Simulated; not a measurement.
# LaAlS3: a trial structure relaxed, part 2 of 3

The task: take a trial cell of LaAlS3 to zero force and stress.

DFT PBE, scalar-relativistic, plane waves, PAW. Earlier steps stand in the parts before.

**3. Rough relaxation on the coarse mesh**

input.yaml, as its differences from that of step 2:

```diff
@@ -24 +24,6 @@
   eigenvalues: true
+relax:
+  adjacent_minimum: "off"
+  f_tol: 0.04
+  max_steps: 70
+  cell: { stress_tol: 0.4 }
```

Run with:

```sh
> dft run input.yaml --threads 1 --pin off --max-ram 2048MiB --backend cpu --events-out ev --progress --plain --runs-dir out
```

The program printed:

```text
Warning: RAYON_NUM_THREADS=1 ignored (pool sized by the plan → 1); use --threads N
Engine: dft, aarch64-unknown-linux-gnu
Pseudopotentials: kind: paw
Pseudopotential: La, paw, valence charge 11, recommended cutoff 420 eV (normal), La.paw
Pseudopotential: Al, paw, valence charge 3, recommended cutoff 420 eV (normal), Al.paw
Pseudopotential: S, paw, valence charge 6, recommended cutoff 420 eV (normal), S.paw
Functional definition: PBE
  parameter kappa = 0.804
  parameter beta = 0.06672455060314922
  exchange = pbe_x(kappa = kappa, mu = beta*pi^2/3)
  correlation = pbe_c(beta = beta)
Crystal: 5 atoms, lattice volume = 110.545 Å³
Basis set: ecut = 420 eV, 2109 PW (Γ), exchange–correlation on 72×72×72 points (8 copies of the dense FFT grid, shifted against one another)
Bands: 21, of which v1, the nominal top of the filled ones, is band 16 counted from 1 (15 counted from 0)
Symmetry: 48 space group operations
Space group: Pm-3m (ITA 221), of the structure as read, at distance tolerance 4.8e-5 Å
k-points: 10 of 64
Non-local potential: La, projectors of the file, l = 0: 3, l = 1: 2, l = 2: 2, l = 3: 3
Non-local potential: Al, projectors of the file, l = 0: 2, l = 1: 2, l = 2: 1
Non-local potential: S, projectors of the file, l = 0: 2, l = 1: 2, l = 2: 2
PAW form: soft (Blöchl's): semilocal exchange-correlation on the pseudo side does not see the compensation charge
PAW one-centre angular grid: La, 590 points (default); XC on 64 Gauss nodes
PAW one-centre angular grid: Al, 110 points (default); XC on 64 Gauss nodes
PAW one-centre angular grid: S, 110 points (default); XC on 64 Gauss nodes
Initial density: superposition of atomic densities (neutral atoms: chi_scale 0, normalization atom), corrected by the library's trained network
Initial wavefunctions: pseudopotential atomic-orbital guess
Functional: x = pbe(κ = 0.804, μ = 0.2195149727645171), c = pbe(β = 0.06672455060314922)
SCF iter   1: F=—  HF=-9492.089144 eV  |F-HF|=—  |Δ(HF+E_count)|=         —  Δρ=7.57e-3  dr2=2.16e-1  ethr=1.77e-3  ⟨swp⟩=5.9  Hψ=1020  notcnv=0
preconditioner: auto → Resta (q_TF=auto, 2.219 Å⁻¹)  ε∞=5.2  [insulator: Δε(μ)=0.405 eV  Ē_g=9.454 eV  σ=0.100 eV  W_gap=0.92  n_scr=18 (ndim 8)  ℏωp=19.3 eV  f_vac=0.000  D(μ)=0.81/eV (n_scr^D=0)  ε∞_Penn≈5.2]
SCF iter   2: F=—  HF=-9492.031399 eV  |F-HF|=—  |Δ(HF+E_count)|=   5.77e-2  Δρ=3.91e-3  dr2=6.20e-2  ethr=6.75e-4  ⟨swp⟩=2.1  Hψ=354  notcnv=0  defer=7
SCF iter   3: F=—  HF=-9492.010672 eV  |F-HF|=—  |Δ(HF+E_count)|=   2.07e-2  Δρ=6.59e-4  dr2=4.16e-4  ethr=1.94e-4  ⟨swp⟩=2.3  Hψ=334  notcnv=0  defer=7
SCF iter   4: F=—  HF=-9492.010745 eV  |F-HF|=—  |Δ(HF+E_count)|=   7.23e-5  Δρ=2.10e-4  dr2=1.16e-4  ethr=1.30e-6  ⟨swp⟩=2.0  Hψ=429  notcnv=0  defer=7
SCF iter   5: F=—  HF=-9492.010736 eV  |F-HF|=—  |Δ(HF+E_count)|=   9.12e-6  Δρ=5.87e-5  dr2=4.77e-6  ethr=3.62e-7  ⟨swp⟩=2.0  Hψ=286  notcnv=0  defer=7
SCF iter   6: F=—  HF=-9492.010879 eV  |F-HF|=—  |Δ(HF+E_count)|=   1.43e-4  Δρ=2.55e-5  dr2=1.81e-6  ethr=1.49e-8  ⟨swp⟩=2.0  Hψ=296  notcnv=0  defer=7
SCF iter   7: F=-9492.010878 eV  HF=-9492.010878 eV  |F-HF|=5.46e-11  |Δ(HF+E_count)|=   4.18e-7  Δρ=5.44e-6  dr2=5.91e-8  ethr=3.13e-10  ⟨swp⟩=8.0  Hψ=1044  notcnv=0
SCF 1 converged in 7 iterations: F = -9492.010878 eV  dr2 = 5.91e-8
relax step   1: F+E_penalty+E_count = -9492.01087821 eV  Δ(F+E_penalty+E_count) = +0.000e0 eV  max|allowed force component| = 1.001e-29 eV/Å  Δτ_max = 0.0000 Å  P = +25.631 GPa  Ω = 110.545 Å³  (7 SCF iters, dr2 threshold 1.00e-7 eV, accepted)
Crystal: 5 atoms, lattice volume = 127.513 Å³
Basis set: ecut = 420 eV, 2517 PW (Γ), exchange–correlation on 72×72×72 points (8 copies of the dense FFT grid, shifted against one another)
Initial density: handed on by an earlier stage of this run
Initial wavefunctions: those handed on with the density
iter 1 solved again at ethr=9.52e-4 eV; its pass at ethr=3.10e-3 eV (dr2=3.05e-1 eV) is discarded
SCF iter   1: F=—  HF=-9493.995165 eV  |F-HF|=—  |Δ(HF+E_count)|=         —  Δρ=8.55e-3  dr2=3.06e-1  ethr=9.52e-4  ⟨swp⟩=1.0  Hψ=1661  notcnv=0
preconditioner: auto → Resta (q_TF=auto, 2.167 Å⁻¹)  ε∞=4.9  [insulator: Δε(μ)=0.415 eV  Ē_g=9.116 eV  σ=0.100 eV  W_gap=0.93  n_scr=26 (ndim 8)  ℏωp=18.0 eV  f_vac=0.002  D(μ)=0.87/eV (n_scr^D=0)  ε∞_Penn≈4.9]
SCF iter   2: F=—  HF=-9493.906888 eV  |F-HF|=—  |Δ(HF+E_count)|=   8.83e-2  Δρ=4.50e-3  dr2=7.76e-2  ethr=9.52e-4  ⟨swp⟩=4.0  Hψ=424  notcnv=0
SCF iter   3: F=—  HF=-9493.881222 eV  |F-HF|=—  |Δ(HF+E_count)|=   2.57e-2  Δρ=8.97e-4  dr2=2.18e-3  ethr=2.43e-4  ⟨swp⟩=3.2  Hψ=438  notcnv=0
SCF iter   4: F=—  HF=-9493.881334 eV  |F-HF|=—  |Δ(HF+E_count)|=   1.12e-4  Δρ=3.09e-4  dr2=1.88e-4  ethr=6.82e-6  ⟨swp⟩=2.0  Hψ=324  notcnv=0
SCF iter   5: F=—  HF=-9493.881900 eV  |F-HF|=—  |Δ(HF+E_count)|=   5.65e-4  Δρ=1.07e-4  dr2=2.18e-5  ethr=5.88e-7  ⟨swp⟩=2.0  Hψ=298  notcnv=0
SCF iter   6: F=—  HF=-9493.881928 eV  |F-HF|=—  |Δ(HF+E_count)|=   2.87e-5  Δρ=2.40e-5  dr2=1.24e-6  ethr=6.80e-8  ⟨swp⟩=2.0  Hψ=334  notcnv=0
SCF iter   7: F=-9493.881930 eV  HF=-9493.881930 eV  |F-HF|=1.75e-9  |Δ(HF+E_count)|=   1.04e-6  Δρ=4.82e-6  dr2=4.69e-8  ethr=1.56e-9  ⟨swp⟩=8.5  Hψ=1248  notcnv=0
SCF 2 converged in 7 iterations: F = -9493.881930 eV  dr2 = 4.69e-8
relax step   2: F+E_penalty+E_count = -9493.88192950 eV  Δ(F+E_penalty+E_count) = -1.871e0 eV  max|allowed force component| = 4.234e-30 eV/Å  Δτ_max = 0.0000 Å  P = +11.211 GPa  Ω = 127.513 Å³  energy of the carried Pulay correction = -7.680e-4 eV  (7 SCF iters, dr2 threshold 5.00e-7 eV, accepted)
Crystal: 5 atoms, lattice volume = 144.720 Å³
Basis set: ecut = 420 eV, 2801 PW (Γ), exchange–correlation on 72×72×72 points (8 copies of the dense FFT grid, shifted against one another)
iter 1 solved again at ethr=5.02e-4 eV; its pass at ethr=3.10e-3 eV (dr2=1.61e-1 eV) is discarded
SCF iter   1: F=—  HF=-9494.696173 eV  |F-HF|=—  |Δ(HF+E_count)|=         —  Δρ=5.41e-3  dr2=1.62e-1  ethr=5.02e-4  ⟨swp⟩=1.0  Hψ=1675  notcnv=0
preconditioner: auto → Resta (q_TF=auto, 2.122 Å⁻¹)  ε∞=4.7  [insulator: Δε(μ)=0.159 eV  Ē_g=8.844 eV  σ=0.100 eV  W_gap=0.73  n_scr=26 (ndim 8)  ℏωp=16.9 eV  f_vac=0.005  D(μ)=4.16/eV (n_scr^D=26)  ε∞_Penn≈4.7]
SCF iter   2: F=—  HF=-9494.659785 eV  |F-HF|=—  |Δ(HF+E_count)|=   3.64e-2  Δρ=3.24e-3  dr2=2.23e-2  ethr=5.02e-4  ⟨swp⟩=4.2  Hψ=398  notcnv=0
preconditioner: auto → Kerker (q_TF=auto, 2.122 Å⁻¹)  [metal: Δε(μ)=0.064 eV  Ē_g=8.868 eV  σ=0.100 eV  W_gap=0.35  n_scr=26 (ndim 8)  ℏωp=16.9 eV  f_vac=0.005  D(μ)=8.87/eV (n_scr^D=80)]
SCF iter   3: F=—  HF=-9494.657150 eV  |F-HF|=—  |Δ(HF+E_count)|=   2.63e-3  Δρ=1.72e-3  dr2=6.02e-3  ethr=6.95e-5  ⟨swp⟩=1.3  Hψ=214  notcnv=0
SCF iter   4: F=—  HF=-9494.657031 eV  |F-HF|=—  |Δ(HF+E_count)|=   1.19e-4  Δρ=2.93e-4  dr2=2.34e-4  ethr=1.88e-5  ⟨swp⟩=2.3  Hψ=326  notcnv=0
SCF iter   5: F=—  HF=-9494.657668 eV  |F-HF|=—  |Δ(HF+E_count)|=   6.37e-4  Δρ=1.01e-4  dr2=2.05e-5  ethr=7.30e-7  ⟨swp⟩=2.3  Hψ=357  notcnv=0
SCF iter   6: F=—  HF=-9494.657711 eV  |F-HF|=—  |Δ(HF+E_count)|=   4.31e-5  Δρ=2.49e-5  dr2=1.18e-6  ethr=6.42e-8  ⟨swp⟩=2.0  Hψ=319  notcnv=0
SCF iter   7: F=-9494.657714 eV  HF=-9494.657713 eV  |F-HF|=1.32e-7  |Δ(HF+E_count)|=   2.25e-6  Δρ=6.30e-6  dr2=1.01e-7  ethr=1.56e-9  ⟨swp⟩=9.6  Hψ=1366  notcnv=0
SCF 3 converged in 7 iterations: F = -9494.657714 eV  dr2 = 1.01e-7
relax step   3: F+E_penalty+E_count = -9494.65771353 eV  Δ(F+E_penalty+E_count) = -7.758e-1 eV  max|allowed force component| = 1.379e-29 eV/Å  Δτ_max = 0.0000 Å  P = +4.381 GPa  Ω = 144.720 Å³  energy of the carried Pulay correction = -1.444e-3 eV  (7 SCF iters, dr2 threshold 5.00e-7 eV, accepted)
Crystal: 5 atoms, lattice volume = 158.399 Å³
Basis set: ecut = 420 eV, 3071 PW (Γ), exchange–correlation on 72×72×72 points (8 copies of the dense FFT grid, shifted against one another)
iter 1 solved again at ethr=9.85e-5 eV; its pass at ethr=3.10e-3 eV (dr2=3.15e-2 eV) is discarded
SCF iter   1: F=—  HF=-9494.915559 eV  |F-HF|=—  |Δ(HF+E_count)|=         —  Δρ=4.89e-3  dr2=3.22e-2  ethr=9.85e-5  ⟨swp⟩=2.0  Hψ=1645  notcnv=0
preconditioner: auto → Kerker (q_TF=auto, 2.090 Å⁻¹)  [metal: Δε(μ)=0.021 eV  Ē_g=8.627 eV  σ=0.100 eV  W_gap=0.12  n_scr=26 (ndim 8)  ℏωp=16.2 eV  f_vac=0.007  D(μ)=14.70/eV (n_scr^D=178)]
SCF iter   2: F=—  HF=-9494.910769 eV  |F-HF|=—  |Δ(HF+E_count)|=   4.79e-3  Δρ=2.60e-3  dr2=1.47e-2  ethr=9.85e-5  ⟨swp⟩=1.6  Hψ=218  notcnv=0
SCF iter   3: F=—  HF=-9494.907802 eV  |F-HF|=—  |Δ(HF+E_count)|=   2.97e-3  Δρ=6.58e-4  dr2=1.31e-3  ethr=4.59e-5  ⟨swp⟩=2.5  Hψ=369  notcnv=0
SCF iter   4: F=—  HF=-9494.907799 eV  |F-HF|=—  |Δ(HF+E_count)|=   3.47e-6  Δρ=3.65e-4  dr2=3.67e-4  ethr=4.09e-6  ⟨swp⟩=2.2  Hψ=346  notcnv=0
SCF iter   5: F=—  HF=-9494.908027 eV  |F-HF|=—  |Δ(HF+E_count)|=   2.29e-4  Δρ=9.75e-5  dr2=2.37e-5  ethr=1.15e-6  ⟨swp⟩=2.4  Hψ=303  notcnv=0
SCF iter   6: F=—  HF=-9494.908059 eV  |F-HF|=—  |Δ(HF+E_count)|=   3.12e-5  Δρ=2.13e-5  dr2=1.02e-6  ethr=7.39e-8  ⟨swp⟩=2.0  Hψ=333  notcnv=0
SCF iter   7: F=-9494.908060 eV  HF=-9494.908060 eV  |F-HF|=2.11e-7  |Δ(HF+E_count)|=   1.41e-6  Δρ=8.37e-6  dr2=1.54e-7  ethr=1.56e-9  ⟨swp⟩=8.6  Hψ=1234  notcnv=0
SCF 4 converged in 7 iterations: F = -9494.908060 eV  dr2 = 1.54e-7
relax step   4: F+E_penalty+E_count = -9494.90806024 eV  Δ(F+E_penalty+E_count) = -2.503e-1 eV  max|allowed force component| = 4.543e-30 eV/Å  Δτ_max = 0.0000 Å  P = +1.625 GPa  Ω = 158.399 Å³  energy of the carried Pulay correction = -1.920e-3 eV  (7 SCF iters, dr2 threshold 5.00e-7 eV, accepted)
Crystal: 5 atoms, lattice volume = 172.546 Å³
Basis set: ecut = 420 eV, 3407 PW (Γ), exchange–correlation on 72×72×72 points (8 copies of the dense FFT grid, shifted against one another)
iter 1 solved again at ethr=1.31e-4 eV; its pass at ethr=3.10e-3 eV (dr2=4.19e-2 eV) is discarded
SCF iter   1: F=—  HF=-9494.957844 eV  |F-HF|=—  |Δ(HF+E_count)|=         —  Δρ=3.11e-3  dr2=4.32e-2  ethr=1.31e-4  ⟨swp⟩=2.0  Hψ=1610  notcnv=0
preconditioner: auto → LDOS  [metal: Δε(μ)=0.026 eV  Ē_g=8.446 eV  σ=0.100 eV  W_gap=0.15  n_scr=26 (ndim 8)  ℏωp=15.5 eV  f_vac=0.011  D(μ)=15.47/eV (n_scr^D=178)  β→1.0]
SCF iter   2: F=—  HF=-9494.947810 eV  |F-HF|=—  |Δ(HF+E_count)|=   1.00e-2  Δρ=1.63e-3  dr2=7.73e-3  ethr=1.31e-4  ⟨swp⟩=2.4  Hψ=336  notcnv=0
preconditioner: auto → Kerker (q_TF=auto, 2.060 Å⁻¹)  [metal: Δε(μ)=0.019 eV  Ē_g=8.489 eV  σ=0.100 eV  W_gap=0.11  n_scr=26 (ndim 8)  ℏωp=15.5 eV  f_vac=0.007  D(μ)=15.42/eV (n_scr^D=178)  β→0.5]
SCF iter   3: F=—  HF=-9494.945831 eV  |F-HF|=—  |Δ(HF+E_count)|=   1.98e-3  Δρ=4.70e-4  dr2=3.24e-4  ethr=2.42e-5  ⟨swp⟩=2.8  Hψ=413  notcnv=0
SCF iter   4: F=—  HF=-9494.945821 eV  |F-HF|=—  |Δ(HF+E_count)|=   1.07e-5  Δρ=1.65e-4  dr2=5.94e-5  ethr=1.01e-6  ⟨swp⟩=2.5  Hψ=378  notcnv=0
SCF iter   5: F=—  HF=-9494.945823 eV  |F-HF|=—  |Δ(HF+E_count)|=   2.02e-6  Δρ=5.48e-5  dr2=5.58e-6  ethr=1.86e-7  ⟨swp⟩=2.9  Hψ=381  notcnv=0
SCF iter   6: F=—  HF=-9494.945825 eV  |F-HF|=—  |Δ(HF+E_count)|=   2.31e-6  Δρ=1.32e-5  dr2=5.15e-7  ethr=1.74e-8  ⟨swp⟩=2.8  Hψ=352  notcnv=0
SCF iter   7: F=-9494.945826 eV  HF=-9494.945826 eV  |F-HF|=3.91e-8  |Δ(HF+E_count)|=   4.73e-7  Δρ=3.43e-6  dr2=3.78e-8  ethr=1.56e-9  ⟨swp⟩=8.6  Hψ=1139  notcnv=0
SCF 5 converged in 7 iterations: F = -9494.945826 eV  dr2 = 3.78e-8
relax step   5: F+E_penalty+E_count = -9494.94582556 eV  Δ(F+E_penalty+E_count) = -3.777e-2 eV  max|allowed force component| = 4.477e-30 eV/Å  Δτ_max = 0.0000 Å  P = -0.702 GPa  Ω = 172.546 Å³  energy of the carried Pulay correction = -2.366e-3 eV  (7 SCF iters, dr2 threshold 5.00e-7 eV, accepted)
Crystal: 5 atoms, lattice volume = 168.021 Å³
Basis set: ecut = 420 eV, 3287 PW (Γ), exchange–correlation on 72×72×72 points (8 copies of the dense FFT grid, shifted against one another)
iter 1 solved again at ethr=1.84e-5 eV; its pass at ethr=3.10e-3 eV (dr2=5.90e-3 eV) is discarded
SCF iter   1: F=—  HF=-9494.957306 eV  |F-HF|=—  |Δ(HF+E_count)|=         —  Δρ=9.17e-4  dr2=6.00e-3  ethr=1.84e-5  ⟨swp⟩=1.0  Hψ=1524  notcnv=0
preconditioner: auto → Kerker (q_TF=auto, 2.069 Å⁻¹)  [metal: Δε(μ)=0.029 eV  Ē_g=8.559 eV  σ=0.100 eV  W_gap=0.16  n_scr=26 (ndim 8)  ℏωp=15.7 eV  f_vac=0.003  D(μ)=15.30/eV (n_scr^D=178)]
SCF iter   2: F=—  HF=-9494.956214 eV  |F-HF|=—  |Δ(HF+E_count)|=   1.09e-3  Δρ=7.15e-4  dr2=1.59e-3  ethr=1.84e-5  ⟨swp⟩=2.7  Hψ=356  notcnv=0
SCF iter   3: F=—  HF=-9494.955873 eV  |F-HF|=—  |Δ(HF+E_count)|=   3.41e-4  Δρ=2.24e-4  dr2=4.23e-4  ethr=4.96e-6  ⟨swp⟩=1.1  Hψ=225  notcnv=0
SCF iter   4: F=—  HF=-9494.955845 eV  |F-HF|=—  |Δ(HF+E_count)|=   2.81e-5  Δρ=7.61e-5  dr2=2.93e-5  ethr=1.32e-6  ⟨swp⟩=2.6  Hψ=324  notcnv=0
SCF iter   5: F=—  HF=-9494.955853 eV  |F-HF|=—  |Δ(HF+E_count)|=   8.14e-6  Δρ=2.69e-5  dr2=2.49e-6  ethr=9.17e-8  ⟨swp⟩=2.1  Hψ=304  notcnv=0
SCF iter   6: F=-9494.955855 eV  HF=-9494.955855 eV  |F-HF|=1.24e-7  |Δ(HF+E_count)|=   2.32e-6  Δρ=6.91e-6  dr2=1.12e-7  ethr=1.56e-9  ⟨swp⟩=9.9  Hψ=1324  notcnv=0
SCF 6 converged in 6 iterations: F = -9494.955855 eV  dr2 = 1.12e-7
relax step   6: F+E_penalty+E_count = -9494.95585529 eV  Δ(F+E_penalty+E_count) = -1.003e-2 eV  max|allowed force component| = 5.098e-30 eV/Å  Δτ_max = 0.0000 Å  P = +0.006 GPa  Ω = 168.021 Å³  energy of the carried Pulay correction = -2.228e-3 eV  (6 SCF iters, dr2 threshold 5.00e-7 eV, accepted)
Basis set: ecut = 420 eV, 3287 PW (Γ), exchange–correlation on 80×80×80 points (8 copies of the dense FFT grid, shifted against one another)
Initial wavefunctions: pseudopotential atomic-orbital guess (no wavefunctions were taken with the density)
iter 1 solved again at ethr=1.84e-7 eV; its pass at ethr=3.10e-3 eV (dr2=5.89e-5 eV) is discarded
SCF iter   1: F=—  HF=-9494.989533 eV  |F-HF|=—  |Δ(HF+E_count)|=         —  Δρ=5.71e-4  dr2=9.47e-5  ethr=1.84e-7  ⟨swp⟩=3.1  Hψ=1547  notcnv=0
preconditioner: auto → Kerker (q_TF=auto, 2.069 Å⁻¹)  [metal: Δε(μ)=0.028 eV  Ē_g=8.538 eV  σ=0.100 eV  W_gap=0.16  n_scr=26 (ndim 8)  ℏωp=15.7 eV  f_vac=0.004  D(μ)=15.41/eV (n_scr^D=178)]
SCF iter   2: F=—  HF=-9494.990023 eV  |F-HF|=—  |Δ(HF+E_count)|=   4.89e-4  Δρ=2.99e-4  dr2=1.97e-5  ethr=1.84e-7  ⟨swp⟩=2.2  Hψ=371  notcnv=0
SCF iter   3: F=—  HF=-9494.990089 eV  |F-HF|=—  |Δ(HF+E_count)|=   6.60e-5  Δρ=6.43e-5  dr2=1.44e-6  ethr=6.15e-8  ⟨swp⟩=2.1  Hψ=373  notcnv=0
SCF iter   4: F=—  HF=-9494.990094 eV  |F-HF|=—  |Δ(HF+E_count)|=   5.09e-6  Δρ=6.46e-6  dr2=1.36e-7  ethr=4.51e-9  ⟨swp⟩=2.1  Hψ=344  notcnv=0
SCF iter   5: F=—  HF=-9494.990094 eV  |F-HF|=—  |Δ(HF+E_count)|=   1.22e-8  Δρ=1.57e-6  dr2=1.54e-8  ethr=4.25e-10  ⟨swp⟩=2.3  Hψ=323  notcnv=0
SCF iter   6: F=-9494.990094 eV  HF=-9494.990094 eV  |F-HF|=2.46e-10  |Δ(HF+E_count)|=   2.02e-9  Δρ=4.49e-7  dr2=1.05e-9  ethr=1.00e-11  ⟨swp⟩=6.0  Hψ=940  notcnv=0
SCF 7 converged in 6 iterations: F = -9494.990094 eV  dr2 = 1.05e-9
relax step   7: F+E_penalty+E_count = -9494.99009385 eV  Δ(F+E_penalty+E_count) = -3.424e-2 eV  max|allowed force component| = 1.939e-30 eV/Å  Δτ_max = 0.0000 Å  P = +0.317 GPa  Ω = 168.021 Å³  stress off target by 3.17e-1 GPa  SCF on the basis re-selected at this cell (its energy is not comparable with the rows above)  (6 SCF iters)
basis re-selected at this cell: Δ(F+E_penalty+E_count) = -3.424e-2 eV, ΔP = +0.311 GPa vs the last step (what re-selecting the basis moved, of the pressure what is left beyond the Pulay correction that the steps carried, after the strain that the cell walked since its last selection, with what the two solves' SCF thresholds leave and, on support functions, any second-order correction that the steps lacked; it is no measure of the basis error at this ecutwfc). The dense FFT grid was sized anew with the basis: this SCF ran on 40×40×40 points, the steps before it on 36×36×36, so part of this shift can come from that change (see relax.cell in the input reference). This SCF's stress stands 3.17e-1 GPa from its target on what of the cell is left free (relax.cell.stress_tol is 4.00e-1 GPa) and its largest allowed force component is 1.94e-30 eV/Å (relax.f_tol is 4.00e-2 eV/Å): within both
SCF converged after 6 iterations
Free energy (F): -9494.990094 eV
Harris-Foulkes:  -9494.990094 eV  (|F-HF|=2.46e-10)
Internal energy: -9494.913024 eV  (E = F + TS)
E sigma→0 (E₀):  -9494.951559 eV
Entropy (-TS):   -0.077069 eV (-15.414 meV/atom)
Fermi energy:    2.504559 eV
--- Per-component energies (eV) ---
  E_band       = -151.809566
  E_kinetic    = 523.390559
  E_local      = -1279.441696  (includes V_loc(G=0)·N_el)
  E_nonlocal   = 194.774458
  E_hartree    = 460.480593
  E_xc         = -463.252564
  E_vxc        = -428.818443  (∫ρ·V_xc dr)
  E_paw        = -7684.900118  (= ΣΔE_a)
  E_vpaw       = -82.676256  (= ΣTr[D̂ρ^β])
  E_aug_tail   = 0.000003  (compensation charges beyond the density's cutoff)
  E_ewald      = -1245.964259
  E_smearing   = -0.077069  (= −TS)
  E_closure    = 0.000000  (closes the sum)
  Σ components = -9494.990094   (vs F -9494.990094, Δ=0.00e0)
--- Forces (eV/Å), atoms counted from 1 ---
  atom   1  La     0.00000000     0.00000000     0.00000000
  atom   2  Al     0.00000000     0.00000000     0.00000000
  atom   3  S      0.00000000    -0.00000000    -0.00000000
  atom   4  S     -0.00000000     0.00000000    -0.00000000
  atom   5  S      0.00000000     0.00000000    -0.00000000
  max |Σ_I F_I| component: 8.71e-30 eV/Å
--- Stress (GPa, compression-positive) ---
        0.316992      -0.000000      -0.000000
       -0.000000       0.316992      -0.000000
       -0.000000      -0.000000       0.316992
  P = ⅓ Tr σ = 0.3170 GPa (3.170 kbar)
--- Band table (eV; the first three rows and the last of 10) ---
  k-point 0: bands = ["-27.9570", "-11.9552", "-11.9552", "-11.9552", "-8.4334", "-8.1616", "-8.1616", "0.0828", "1.4102", "1.4102", "1.4102", "2.1282", "2.1282", "2.1282", "2.5555", "2.5555", "2.5555", "5.8548", "5.8548", "5.8548", "6.5798"]
  k-point 1: bands = ["-27.9560", "-12.1330", "-11.9532", "-11.9532", "-8.3521", "-8.1581", "-7.7750", "-0.1970", "1.1863", "1.4228", "1.4228", "1.9434", "1.9434", "2.0218", "2.1306", "2.5275", "2.5275", "5.7770", "5.9132", "6.2118", "6.2118"]
  k-point 2: bands = ["-27.9550", "-12.2865", "-11.9513", "-11.9513", "-8.3301", "-8.1547", "-7.3086", "-0.3907", "0.3096", "1.4205", "1.4205", "1.7942", "1.7942", "1.9222", "2.5103", "2.5206", "2.5206", "5.1046", "5.9771", "6.0853", "6.0853"]
  k-point 9: bands = ["-27.9510", "-12.2767", "-12.2767", "-12.2767", "-7.2903", "-7.2903", "-7.2903", "0.1237", "0.2988", "0.3257", "0.3257", "0.3257", "0.3662", "0.3662", "2.9089", "2.9089", "2.9089", "6.4459", "6.4459", "6.4459", "6.6718"]
--- Relaxed structure (6 steps of the walk, 6 accepted, 1 SCFs on fresh bases) ---
  F+E_penalty+E_count = -9494.99009385 eV   max|allowed force component| = 1.939e-30 eV/Å   (the final SCF, on the basis selected at the relaxed cell)
  cell:  # Å, volume = 168.0213 Å³
    - [5.518081302638699, 5.009424032432217e-33, 3.59506922952284e-33]
    - [-1.0251564599811225e-33, 5.518081302638699, 1.0271626370065257e-33]
    - [1.6049416203226963e-33, 0.0, 5.518081302638699]
  atoms:
    - { symbol: La, position: [0.5, 0.5, 0.5] }
    - { symbol: Al, position: [-2.4161132908459707e-35, -3.8875179247257383e-36, -3.678511584687603e-36] }
    - { symbol: S, position: [0.5, 1.4943953313202825e-36, 0.5] }
    - { symbol: S, position: [1.116093855813256e-35, 0.5, 0.5] }
    - { symbol: S, position: [0.5, 0.5, 1.5466469162695574e-36] }
```

Wall time 13 s (1 thread of Arm Neoverse V2, shared host); peak memory 0.4 GiB.

The steps of the relaxation:

| step | energy from step 1 (eV/cell) | largest force component (eV/Å) | pressure (GPa) | volume (Å³) |
| --- | --- | --- | --- | --- |
| 1 | 0.0000 | 0.0000 | 25.63 | 110.55 |
| 2 | -1.8711 | 0.0000 | 11.21 | 127.51 |
| 3 | -2.6468 | 0.0000 | 4.38 | 144.72 |
| 4 | -2.8972 | 0.0000 | 1.62 | 158.40 |
| 5 | -2.9349 | 0.0000 | -0.70 | 172.55 |
| 6 | -2.9450 | 0.0000 | 0.01 | 168.02 |
| 7 | -2.9792 | 0.0000 | 0.32 | 168.02 |

Step 1 is the start. Step 7 repeats the geometry before it on a plane-wave basis chosen anew for that cell, so its energy need not be comparable with the rows above.

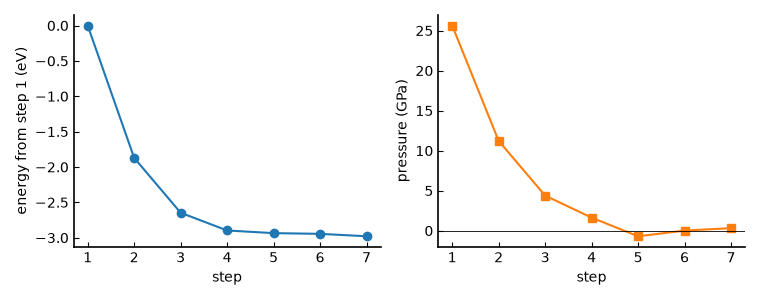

Energy and pressure along the relaxation.

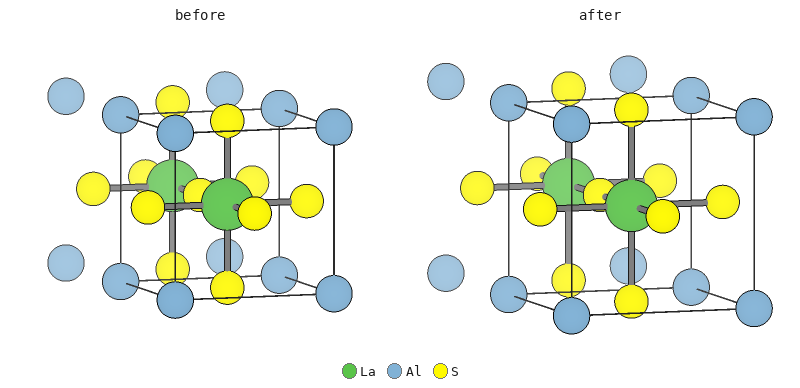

Before and after, at one scale.

|  | before | after | change |
| --- | --- | --- | --- |
| a (Å) | 4.799 | 5.518 | +15.0 % |
| b (Å) | 4.799 | 5.518 | +15.0 % |
| c (Å) | 4.799 | 5.518 | +15.0 % |
| volume (Å³/atom) | 22.11 | 33.60 | +52.0 % |
| shortest distance (Å) | 2.400 | 2.759 | +15.0 % |
| space group (0.01 Å) | Pm-3m | Pm-3m | same |

The run keeps the 48 symmetry operations of the start, so it could not have lowered the symmetry.

(Part 2 of 3 ends here.)
